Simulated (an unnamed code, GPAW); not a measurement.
## Optical spectrum of KTlSO (model structure), level by level

Settings are changed, step by step, from a base run on KTlSO (model structure). The structure is a model built here, which may or may not match a known phase. It was built so: 1 of the 2 O atoms of the cell replaced by S in the R-3m structure of KTlO2. The cell is first relaxed with the unnamed code.

Program: GPAW 26.7.0. Level of theory: DFT, revPBE, plane-wave PAW (GPAW data sets), scalar-relativistic, RPA, optical limit. Results are calculated unless marked as measured.

### Step 1. The starting structure

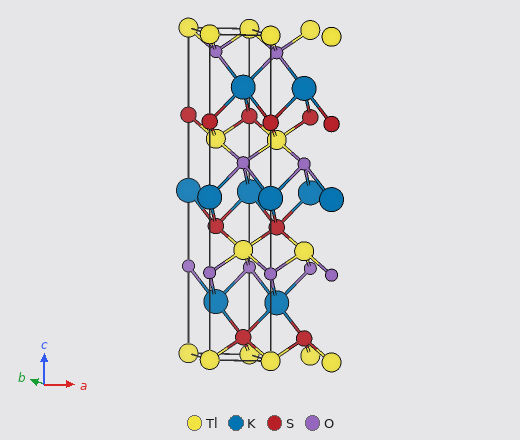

Start, viewed slightly off an axis; thallium yellow, potassium blue, sulfur red, oxygen purple. 2×1×1 cells are drawn. This picture shows the conventional cell, with its axes. Bonds to atoms that aren't drawn are left out. Some periodic images of atoms are drawn too.

### Step 2. Relaxation

The structure was built or cut out here, so it is relaxed before any spectrum is computed.

This step: DFT, revPBE, plane-wave PAW, default files, scalar-relativistic, relaxation (unnamed code).

The input, input.yaml:

```yaml
crystal:
  lattice:
    - [1.8530316297, 1.0698483102, 6.5484663]
    - [-1.8530316297, 1.0698483102, 6.5484663]
    - [0.0, -2.1396966204, 6.5484663]
  atoms:
    - { symbol: Tl, position: [0.0, 0.0, 0.0] }
    - { symbol: K, position: [0.5, 0.5, 0.5] }
    - { symbol: S, position: [0.26791574, 0.26791574, 0.26791574] }
    - { symbol: O, position: [0.73208426, 0.73208426, 0.73208426] }
kpoints:
  mp_grid: { grid: [7, 7, 7] }
scf:
  occupations: { method: fermi_dirac, width: 0.05 }
hamiltonian:
  xc: revpbe
output:
  forces: true
  stress: true
relax:
  f_tol: 0.02
  max_steps: 50
  cell: {}
```

Run with:

```bash
> dft run input.yaml --threads 1 --pin off --max-ram 4096MiB --backend cpu --events-out ev --progress --plain --runs-dir out
```

Numbers of over 12 decimals in the logs are rounded to 6 here.

Output:

```text
[...]
cell:  # Å, volume = 87.7852 Å³
    - [1.915669, 1.106012, 6.905417]
    - [-1.915669, 1.106012, 6.905417]
    - [-2.14016253416976e-17, -2.212024, 6.905417]
  atoms:
    - { symbol: Tl, position: [0.00982012, 0.00982012, 0.00982012] }
    - { symbol: K, position: [0.485554, 0.485554, 0.485554] }
    - { symbol: S, position: [0.269446, 0.269446, 0.269446] }
    - { symbol: O, position: [0.735180, 0.735180, 0.735180] }
[key lines of the parts left out:]
SCF converged after 6 iterations
Free energy (F): -14469.183407 eV
Fermi energy:    6.292473 eV
P = ⅓ Tr σ = -0.0064 GPa (-0.064 kbar)
```

It took 51 s on 1 thread of Intel Xeon Platinum 8375C at 2.90GHz (Ice Lake), shared host; peak memory 0.49 GiB.

The steps of the relaxation:

```
step  energy less that of the first step (eV)  largest force component (eV/Å)  pressure (GPa)  volume (Å³)
   1                                   0.0000                          3.0809           10.33        77.89
   2                                  -0.6478                          0.3142            2.96        82.58
   3                                  -0.6983                          0.2443            0.55        86.36
   4                                  -0.7064                          0.0693           -0.16        87.43
   5                                  -0.7079                          0.0401           -0.04        87.19
   6                                  -0.7080                          0.0073            0.01        87.23
  7*                                  -0.7243                          0.0068            0.26        87.23
   8                                  -0.7242                          0.0069           -0.01        87.79
  9*                                  -0.7247                          0.0070           -0.01        87.79
```

Relaxation steps marked * repeat the geometry before them on a plane-wave basis chosen anew for their cell, so energy and pressure can jump there.

Forces are held to the 6 operations that the run works with; a distortion that breaks them can't arise in this run.

```
conventional cell, symmetrised  before   after   change
                         a (Å)   3.706   3.831   +3.4 %
                         b (Å)   3.706   3.831   +3.4 %
                         c (Å)  19.645  20.716   +5.5 %
              volume (Å³/atom)   19.47   21.95  +12.7 %
```

The atoms that moved most (Å, as changes of fractional coordinates times the final cell):

```
atom     dx     dy      dz  length
  K2  0.000  0.000  -0.299   0.299
 Tl1  0.000  0.000   0.203   0.203
  O4  0.000  0.000   0.064   0.064
  S3  0.000  0.000   0.032   0.032
```

The relaxed structure:

```cif
data_structure
_symmetry_space_group_name_H-M 'P 1'
_symmetry_Int_Tables_number 1
_cell_length_a 7.2511
_cell_length_b 7.2511
_cell_length_c 7.2511
_cell_angle_alpha 30.638
_cell_angle_beta 30.638
_cell_angle_gamma 30.638
_cell_volume 87.79
loop_
_atom_site_label
_atom_site_type_symbol
_atom_site_fract_x
_atom_site_fract_y
_atom_site_fract_z
_atom_site_occupancy
Tl1 Tl 0.00982 0.00982 0.00982 1
K2 K 0.48555 0.48555 0.48555 1
S3 S 0.26945 0.26945 0.26945 1
O4 O 0.73518 0.73518 0.73518 1
```

The relaxation ends with a largest force component of 0.0070 eV/Å and a pressure of -0.01 GPa.

### Step 3. Ground state

The self-consistent density comes first; it also tells whether there is a gap, which decides the occupations and the need for a Drude term.

This step: DFT, revPBE, plane-wave PAW (GPAW data sets), scalar-relativistic, ground state (GPAW 26.7.0).

The input, gs.py:

```python
from ase import Atoms
from ase.dft.bandgap import bandgap
from gpaw import GPAW, PW, FermiDirac

atoms = Atoms(['Tl', 'K', 'S', 'O'],
              cell=[[1.915668868710, 1.106011937011, 6.905417393803],
                    [-1.915668868710, 1.106011937011, 6.905417393803],
                    [0.000000000000, -2.212023874072, 6.905417393795]],
              scaled_positions=[[0.009820119600, 0.009820119600, 0.009820119600],
                                [0.485553760900, 0.485553760900, 0.485553760900],
                                [0.269445842400, 0.269445842400, 0.269445842400],
                                [0.735180277200, 0.735180277200, 0.735180277200]],
              pbc=[True, True, True])
atoms.calc = GPAW(mode=PW(450), xc='revPBE', kpts={'size': (7, 7, 7), 'gamma': True},
                  occupations=FermiDirac(0.05), maxiter=150, txt='gs.txt')
print('energy (eV)', atoms.get_potential_energy())
print('Fermi level (eV)', atoms.calc.get_fermi_level())
print('valence electrons', atoms.calc.get_number_of_electrons())
print('gap (eV)', bandgap(atoms.calc, output=None)[0])
print('direct gap (eV)', bandgap(atoms.calc, direct=True, output=None)[0])
atoms.calc.write('gs.gpw')
```

Run with:

```bash
> OMP_NUM_THREADS=1 python gs.py
```

Output:

```text
__  _  _
 | _ |_)|_||  |
 |__||  | ||/\| - 26.7.0

Versions:
  Python: 3.12.14
  ASE:    3.29.0
  Numpy:  2.5.5
  Scipy:  1.18.1
  Libxc:  7.0.0

Input parameters:
  mode=PW(ecut=450.000000),
  kpts=MonkhorstPack(size=(7, 7, 7), gamma=True),
  maxiter=150,
  occupations=Occupations(name='fermi-dirac', width=0.05, fixmagmom=False),
  xc=XC(name='revPBE')

Diagonalizing LCAO Hamiltonian
Converting LCAO to pw mode

[...]
|         20 |        11.558 |     0.000 |
|         21 |        11.559 |     0.000 |

Gap: 0.270 eV
Transition (v -> c):
  (s=0, k=43, n=16, [0.43, 0.43, 0.43]) -> (s=0, k=0, n=17, [0.00, 0.00, 0.00])
Direct/indirect transitions are different
Direct gap: 0.310 eV
Transition at: (s=0, k=0, n=16, [0.00, 0.00, 0.00])

--- standard output ---
energy (eV) -13.866543
Fermi level (eV) 4.348066
valence electrons 34.0
gap (eV) 0.269665
direct gap (eV) 0.309868
[key lines of the parts left out:]
Converged in 11 steps
Free energy:     -13.866835
dipole moment: (0.000000, 0.000000, -89.235031)  # |e|*Ang
```

Read-outs, printed or worked out from the files:

```
energy                 : -13.87 eV
Fermi energy           : 4.348 eV
gap on the k-mesh      : 0.2697 eV
direct gap on the mesh : 0.3099 eV
electrons              : 34
```

There is a gap, 0.27 eV on this mesh (points off the mesh can give less), so no carriers' term is needed.

### Step 4. Bands for the response

The response needs many more empty bands than the density does.

This step: DFT, revPBE, plane-wave PAW (GPAW data sets), scalar-relativistic, bands at fixed density (GPAW 26.7.0).

The input, nscf.py:

```python
from ase.dft.bandgap import bandgap
from gpaw import GPAW, FermiDirac

calc = GPAW('gs.gpw').fixed_density(kpts={'size': (8, 8, 8), 'gamma': True}, nbands=65, convergence={'bands': 59},
                                    occupations=FermiDirac(0.001), txt='nscf.txt')
print('gap (eV)', bandgap(calc, output=None)[0])
print('direct gap (eV)', bandgap(calc, direct=True, output=None)[0])
print('top band over the Fermi level (eV)', min(calc.get_eigenvalues(kpt=k)[58] for k in range(len(calc.get_ibz_k_points()))) - calc.get_fermi_level())
calc.write('full.gpw', mode='all')
```

Run with:

```bash
> OMP_NUM_THREADS=1 python nscf.py
```

Output:

```text
Diagonalizing LCAO Hamiltonian
Converting LCAO to pw mode
convergence criteria:
- Maximum integral of absolute [eigenst]ate change: 4e-08 eV^2 / valence electron
maximum number of iterations: 150

SCF iterations
|iter     |      energy | eigst |  dens |
|iter:   1||             | +3.53 |       |
|iter:   2||             | +2.32 |       |
|iter:   3||             | +1.16 |       |
[...]
|iter:  13||             | -6.91 |       |
|iter:  14||             | -7.27 |       |
|iter:  15||             | -7.60c|       |
SCF steps: 15
  __  _  _
 | _ |_)|_||  |
 |__||  | ||/\| - 26.7.0

Versions:
  Python: 3.12.14
  ASE:    3.29.0
  Numpy:  2.5.5
  Scipy:  1.18.1
  Libxc:  7.0.0

Input parameters:
  mode=PW(ecut=450.000000),
  convergence={'bands': 59},
  gpts=array([36, 36, 36]),
  kpts=MonkhorstPack(size=(8, 8, 8), gamma=True),
  maxiter=150,
  nbands=65,
  occupations=Occupations(name='fermi-dirac', width=0.001, fixmagmom=False),
  parallel={},
  xc=XC(name='revPBE')

--- standard output ---
gap (eV) 0.267884
direct gap (eV) 0.309868
top band over the Fermi level (eV) 29.081321
```

Numbers from this step:

* gap on the k-mesh: 0.2679 eV

### Step 5. Dielectric function, RPA

Local fields let the induced charge screen the field inside the cell, which as a rule lowers ε, most along directions where the density is uneven.

This step: DFT, revPBE, plane-wave PAW (GPAW data sets), scalar-relativistic, RPA, optical limit (GPAW 26.7.0).

The input, df.py:

```python
from gpaw.response.df import DielectricFunction

df = DielectricFunction('full.gpw', frequencies={'type': 'nonlinear', 'domega0': 0.03, 'omega2': 8},
                        ecut=50,
                        eta=0.2,
                        nbands=59,
                        txt='df.txt')
for direction in ['x', 'z']:
    df.get_dielectric_function(xc='RPA', direction=direction, filename=f'df_{direction}.csv')
```

Run with:

```bash
> OMP_NUM_THREADS=1 python df.py
```

Output:

```text
Using integrator: PointIntegrator
NonLinearFrequencyDescriptor(from 0.000 to 61.014 eV, 490 points)
Nonperiodic BCs:  [False False False]
Using integrator: PointIntegrator
NonLinearFrequencyDescriptor(from 0.000 to 61.014 eV, 490 points)
Nonperiodic BCs:  [False False False]

Calculating chi0 body with:
    Ground state adapter containing:
    Number of spins: 1
    Number of kpoints: 512
    Number of irreducible kpoints: 65
    Number of completely occupied states: 17
    Number of partially occupied states: 17

    Linear response parametrization:
    q_c: [0.0, 0.0, 0.0]
[...]
Calculating chi0 optical extensions with:
    Ground state adapter containing:
    Number of spins: 1
    Number of kpoints: 512
    Number of irreducible kpoints: 65
    Number of completely occupied states: 17
    Number of partially occupied states: 17

    Linear response parametrization:
    Number of frequency points: 490
    Planewave cutoff: 50.0
    Number of bands: 59
    Number of planewaves: 67
    Broadening (eta): 0.2
Integrating chi0 head and wings.

Symmetries of q_c:
    Direct symmetries (Uq -> q): 6
    Indirect symmetries (TUq -> q): 6
In total 12 allowed symmetries.

65 groups of equivalent kpoints. 87.3046875% reduction.

Integral kind: spectral function wings
```

Numbers from this step:

```
electronic dielectric constant ε∞, mean over x, y and z (by symmetry where fewer were run) : 7.422
```

The Im ε has structure finer than the step of the table below, so its rows give means over 2 eV, whole bins alone (the curve runs from 0 to 28.9 eV). Peaks (eV: height): E ∥ x 2.5: 4.72, 3.4: 6.53, 4.8: 7.13; E ∥ z 6.5: 4.00, 8.9: 4.45.

Sum at mesh points, not converged in k; values under the direct gap are tails of Lorentzian lines. Im ε against photon energy; means over each step:

```
photon energy (eV)  E ∥ x  E ∥ z
                 2   2.95  0.845
                 4   5.82  0.864
                 6   3.89   2.98
                 8   2.58   3.09
                10   1.63   2.58
                12   1.17   1.39
                14  0.792   1.21
                16  0.633  0.977
                18  0.725  0.991
                20  0.578  0.652
                22  0.503  0.555
                24  0.497  0.468
                26  0.661  0.471
```

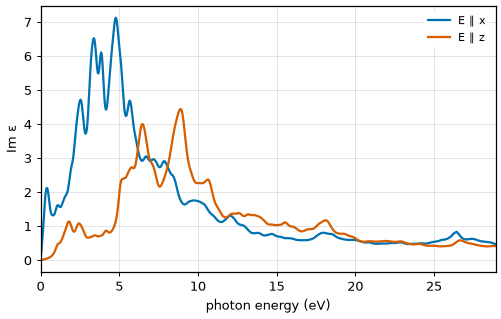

Im ε against photon energy.

### Step 6. ALDA kernel

The adiabatic LDA kernel adds short-range exchange and correlation to the response; in crystals it binds no excitons.

This step: DFT, revPBE, plane-wave PAW (GPAW data sets), scalar-relativistic, linear-response TDDFT with the ALDA kernel, optical limit (GPAW 26.7.0).

Changes to df.py since step 5:

```diff
@@ -7,3 +7,3 @@
                         txt='df.txt')
-for direction in ['x', 'z']:
-    df.get_dielectric_function(xc='RPA', direction=direction, filename=f'df_{direction}.csv')
+for direction in ['x']:
+    df.get_dielectric_function(xc='ALDA', direction=direction, filename=f'df_{direction}.csv')
```

Run with:

```bash
> OMP_NUM_THREADS=1 python df.py
```

Output:

```text
Using integrator: PointIntegrator
NonLinearFrequencyDescriptor(from 0.000 to 61.014 eV, 490 points)
Nonperiodic BCs:  [False False False]
Using integrator: PointIntegrator
NonLinearFrequencyDescriptor(from 0.000 to 61.014 eV, 490 points)
Nonperiodic BCs:  [False False False]

Calculating chi0 body with:
    Ground state adapter containing:
    Number of spins: 1
    Number of kpoints: 512
    Number of irreducible kpoints: 65
    Number of completely occupied states: 17
    Number of partially occupied states: 17

    Linear response parametrization:
    q_c: [0.0, 0.0, 0.0]
[...]
Calculating chi0 optical extensions with:
    Ground state adapter containing:
    Number of spins: 1
    Number of kpoints: 512
    Number of irreducible kpoints: 65
    Number of completely occupied states: 17
    Number of partially occupied states: 17

    Linear response parametrization:
    Number of frequency points: 490
    Planewave cutoff: 50.0
    Number of bands: 59
    Number of planewaves: 67
    Broadening (eta): 0.2
Integrating chi0 head and wings.

Symmetries of q_c:
    Direct symmetries (Uq -> q): 6
    Indirect symmetries (TUq -> q): 6
In total 12 allowed symmetries.

65 groups of equivalent kpoints. 87.3046875% reduction.

Integral kind: spectral function wings
```

This step gave:

| Quantity | Value |
| --- | --- |
| electronic dielectric constant ε∞ along x | 9.498 |

The Im ε has structure finer than the step of the table below, so its rows give means over 1 eV, whole bins alone (the curve runs from 0 to 28.9 eV). Peaks (eV: height): base run 2.5: 4.72, 3.4: 6.53, 4.8: 7.13; ALDA kernel 2.5: 5.01, 3.3: 7.17, 4.7: 7.07.

The runs together. The Im ε by photon energy; means over each step:

```
photon energy (eV)  base run  ALDA kernel
                 1      1.54         1.62
                 2      3.01         3.21
                 3      4.98         5.46
                 4      5.38         5.69
                 5      5.88         5.89
                 6      3.77         3.77
                 7      2.95         3.00
                 8      2.71         2.76
                 9      1.84         1.87
                10      1.72         1.78
                11      1.31         1.39
                12      1.22         1.29
                13     0.958        0.988
                14     0.771        0.807
                15     0.720        0.747
                16     0.628        0.648
                17     0.613        0.657
                18     0.779        0.870
                19     0.665        0.741
                20     0.583        0.644
                21     0.510        0.580
                22     0.498        0.654
                23     0.506        0.693
                24     0.491        0.744
                25     0.541        0.969
                26     0.694        0.907
                27     0.657        0.568
                28     0.571        0.465
```

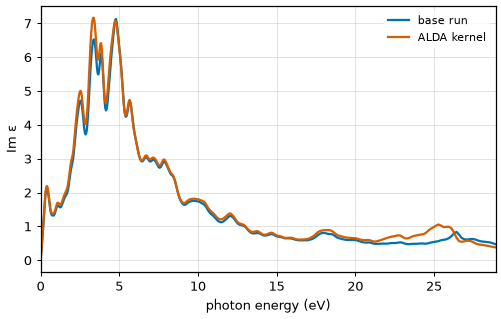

Im ε, plotted against photon energy.

ε∞ along x goes from 9.13 to 9.50.

### Step 7. Fewer bands

Against step 5, at the same geometry, the band count changes.

How many empty bands does the window need?

This step: DFT, revPBE, plane-wave PAW (GPAW data sets), scalar-relativistic, RPA, optical limit (GPAW 26.7.0).

The input, df.py:

```python
from gpaw.response.df import DielectricFunction

df = DielectricFunction('full.gpw', frequencies={'type': 'nonlinear', 'domega0': 0.03, 'omega2': 8},
                        ecut=50,
                        eta=0.2,
                        nbands=31,
                        txt='df.txt')
for direction in ['x']:
    df.get_dielectric_function(xc='RPA', direction=direction, filename=f'df_{direction}.csv')
```

Run with:

```bash
> OMP_NUM_THREADS=1 python df.py
```

Output:

```text
Using integrator: PointIntegrator
NonLinearFrequencyDescriptor(from 0.000 to 42.921 eV, 445 points)
Nonperiodic BCs:  [False False False]
Using integrator: PointIntegrator
NonLinearFrequencyDescriptor(from 0.000 to 42.921 eV, 445 points)
Nonperiodic BCs:  [False False False]

Calculating chi0 body with:
    Ground state adapter containing:
    Number of spins: 1
    Number of kpoints: 512
    Number of irreducible kpoints: 65
    Number of completely occupied states: 17
    Number of partially occupied states: 17

    Linear response parametrization:
    q_c: [0.0, 0.0, 0.0]
[...]
Calculating chi0 optical extensions with:
    Ground state adapter containing:
    Number of spins: 1
    Number of kpoints: 512
    Number of irreducible kpoints: 65
    Number of completely occupied states: 17
    Number of partially occupied states: 17

    Linear response parametrization:
    Number of frequency points: 445
    Planewave cutoff: 50.0
    Number of bands: 31
    Number of planewaves: 67
    Broadening (eta): 0.2
Integrating chi0 head and wings.

Symmetries of q_c:
    Direct symmetries (Uq -> q): 6
    Indirect symmetries (TUq -> q): 6
In total 12 allowed symmetries.

65 groups of equivalent kpoints. 87.3046875% reduction.

Integral kind: spectral function wings
```

Read-outs, printed or worked out from the files:

| Item | Value |
| --- | --- |
| electronic dielectric constant ε∞ along x | 8.999 |

The runs together. The Im ε by photon energy; read off at these points:

```
photon energy (eV)  base run  fewer bands
               0.0         0            0
               0.4      2.13         2.12
               1.0      1.54         1.53
               2.0      2.83         2.80
               2.5      4.69         4.63
               3.0      4.18         4.11
               3.4      6.51         6.40
               3.8      5.97         5.88
               4.0      5.24         5.20
               4.8      7.12         7.12
               5.0      6.32         6.35
               6.0      3.70         3.69
               7.0      2.92         2.86
               8.0      2.83         2.82
               9.0      1.69         1.71
              10.0      1.74         1.81
              11.0      1.30         1.39
              12.0      1.31            -
              13.0     0.990            -
              14.0     0.774            -
              15.0     0.710            -
              16.0     0.637            -
              17.0     0.596            -
              18.0     0.809            -
              19.0     0.649            -
              20.0     0.597            -
              21.0     0.516            -
              22.0     0.493            -
              23.0     0.520            -
              24.0     0.491            -
              25.0     0.540            -
              26.0     0.673            -
              27.0     0.617            -
              28.0     0.559            -
```

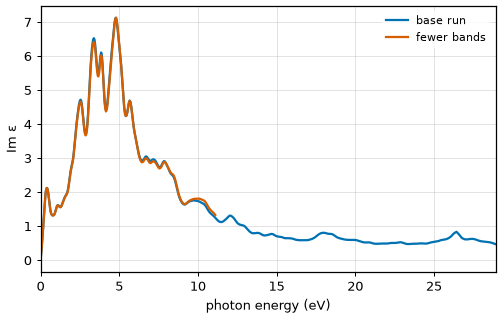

Im ε, plotted against photon energy.

ε∞ along x goes from 9.13 to 9.00.

(Continued in part 2 of 2.)

[Machine, clock and banner lines and Python warnings are left out of the logs.]

[Logs are printed without paths, hosts, clocks, repeated set-up lines and the standing remarks that a program may print on its own settings, such as how far it seeks lower states.]

[Hosts, paths, dates, database ids (printed as entryN), source tags and the programs' standing remarks are cut or masked in the printed files.]
